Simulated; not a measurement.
System: ZrS2 (model structure).

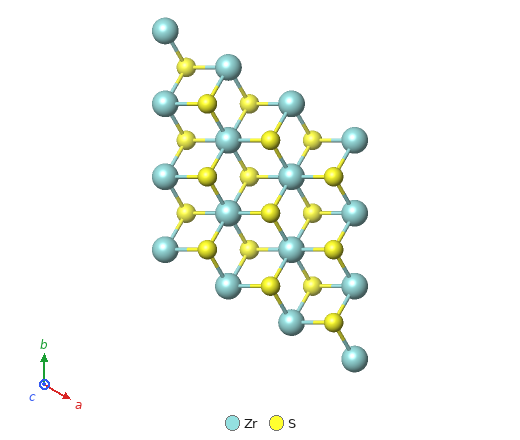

The structure (zirconium light teal, sulfur yellow). 3×3×1 cells are drawn. Some periodic images of atoms are drawn too.

The cell holds 3 atoms: 1 Zr and 2 S. Cell: a = 3.686 Å, b = 3.686 Å, c = 17.900 Å, α = 90.0°, β = 90.0°, γ = 120.0°. All Ti replaced by Zr in a single layer of TiS2. Vacuum lies along c.

```
Zr S
1.0
     3.68592    0.00000    0.00000
    -1.84296    3.19210    0.00000
     0.00000    0.00000   17.90000
Zr S
1 2
Direct
  0.00000 0.00000 0.50000
  0.33333 0.66667 0.41911
  0.66667 0.33333 0.58089
```

Computed with an electronic-structure code: DFT, PBE, plane-wave PAW, default files, scalar-relativistic, ground state. Run with cutoff 420 eV, 8×8×1 k-mesh, Fermi-Dirac occupations, smearing width 0.05 eV, k spacing 0.25 Å⁻¹, paw, geometry relaxed.

Question: What does the calculation give for the electronic bands?

The 24 valence electrons fill 12 bands exactly, which allows a gap. On this path the gap is indirect, 1.20 eV, with the valence top at Γ and the conduction bottom at M. The least direct gap is 1.69 eV.

The electronic bands at the labelled points (eV, zero at the Fermi level; v1 is the highest filled band, c1 the lowest empty one):

```
point     v4     v3     v2     v1    c1    c2    c3    c4
    Γ  -3.18  -1.37  -0.58  -0.58  1.11  1.11  2.05  4.64
    M  -2.95  -2.75  -1.69  -1.51  0.62  2.78  3.06  4.99
    K  -3.62  -2.34  -2.34  -2.09  1.80  2.58  2.58  4.71
    Γ  -3.18  -1.37  -0.58  -0.58  1.11  1.11  2.05  4.64
```

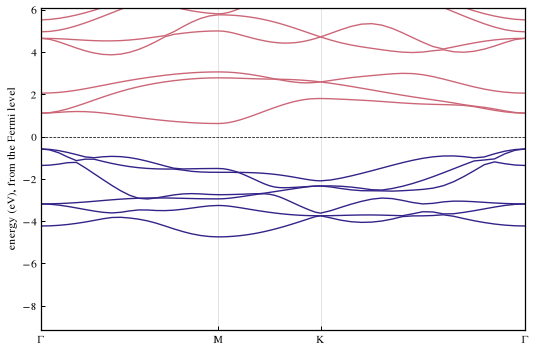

Electronic bands along the path; lines of filled and empty bands in two colours.

The run (SCF and bands, PBE, ZrS2, 3 atoms, k-mesh 8×8×1, cutoff 420 eV) took 1.5 s on 4 threads of Intel Xeon 6975P-C (Granite Rapids), shared host.

[Logs are printed without paths, hosts, clocks, repeated set-up lines and the standing remarks that a program may print on its own settings, such as how far it seeks lower states.]

[Hosts, paths, dates, database ids (printed as entryN), source tags and the programs' standing remarks are cut or masked in the printed files.]
